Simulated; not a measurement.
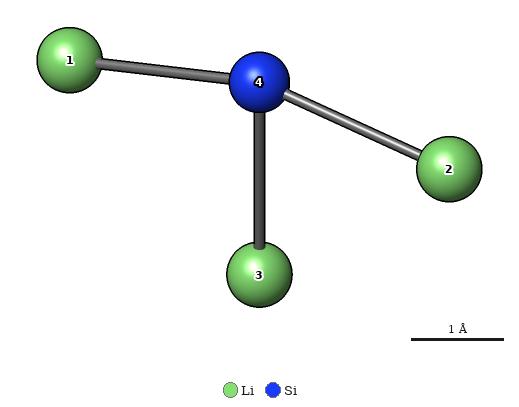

**Figure 1.** The structure (ball-and-stick view, seen at a tilt; atoms are numbered from 1 in the order of the input). Sticks mark near contacts. Bond lengths as drawn: Li–Si 2.39 to 2.49 Å.

## Single-point calculation of Li3Si (charge −1)

Li3Si, charge −1, computed with RKS r2SCAN-D4/def2-TZVPD.

The geometry comes from this level: PBE-D4/def2-TZVP.

The input
```yaml
crystal:
  periodic: [false, false, false]
  atoms:
    - {symbol: Li, position_ang: [0.091234, -1.298568, 2.008538]}
    - {symbol: Li, position_ang: [-0.355255, 1.859597, -1.464675]}
    - {symbol: Li, position_ang: [0.527565, -1.128027, -1.093524]}
    - {symbol: Si, position_ang: [-0.263534, 0.566999, 0.549671]}
basis:
  gaussian: {orbitals: def2-TZVPD, initial_orbitals: start.molden}
total_charge: -1
hamiltonian: {xc: r2scan, dispersion: d4}
scf: {omitted_lower_state_checks: [starts]}
output: {orbitals: {seedname: orbitals}}
```

Run on 4 threads of Intel Xeon @ 2.50GHz, 180 GiB of memory available, shared host.

Command:
```bash
dft run in.yaml --threads 4 --pin off --events-out ev --progress --plain --max-ram 3916MiB
```

What the program printed
```
Functional definition: r2SCAN
  name "r2SCAN"
  cite "Furness, Kaplan, Ning, Perdew & Sun, J. Phys. Chem. Lett. 11, 8208 (2020) doi:10.1021/acs.jpclett.0c02405"
  cite "Furness, Kaplan, Ning, Perdew & Sun, J. Phys. Chem. Lett. 11, 9248 (2020) doi:10.1021/acs.jpclett.0c03077"
  parent r2scan
  parameter k0 = 0.174
  parameter k1 = 0.065
  parameter a1 = 4.9479
  exchange = r2scan_x(k0 = k0, k1 = k1, a1 = a1)
  correlation = r2scan_c
these checks for a lower state are left out or cut short: starts
770 factors; their error is unknown
mean field evaluation 1: about -8489.3533 eV, gradient 5.2e0 eV
mean field evaluation 2: about -8489.3810 eV, gradient 5.1e-2 eV
mean field evaluation 4: about -8489.3781 eV, gradient 3.7e-4 eV
mean field evaluation 8: about -8489.3781 eV, gradient 1.6e-5 eV
mean field -8489.37808887 eV, -311.9788904590 hartree, gradient 1.0e-5 eV, S^2 0.000000; 0 other end points of the search recorded, 0 dependent functions left out
reference -8489.37810120 eV, -311.9788909119 hartree; 12, 12 occupied and 82, 82 virtual orbitals, 770 factors
Total energy: -8489.39236842 eV, -311.9794152227 hartree
Checks for a lower state left out: starts
```

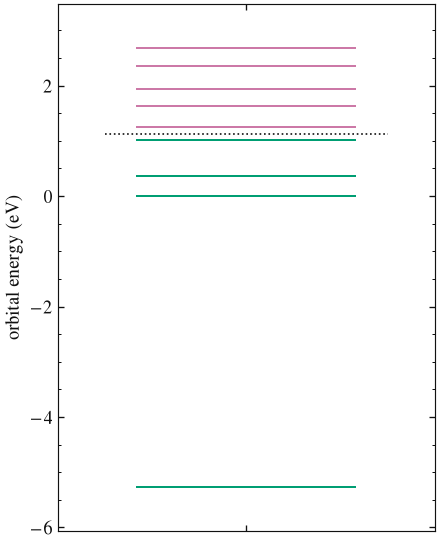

**Figure 2.** Orbital energies near the frontier; the dotted line parts filled from empty levels, and levels within 0.02 eV of each other stand side by side. Highest filled 1.01 eV, lowest empty 1.24 eV, 0.23 eV apart.

Results in brief

- outcome: converged
- total energy: −8489.3924 eV
- mean-field energy: −8489.3781 eV
- dispersion energy: −0.0143 eV
- SCF solution under orbital rotations: stable
- HOMO: 1.01 eV
- LUMO: 1.24 eV
- wall time: 4.6 s (CPU time 8.1 s)
- peak memory: 0.15 GiB

Notes

The highest filled orbital lies above zero: either the extra electron isn't bound at this level, or the self-interaction error of the functional lifts the level.
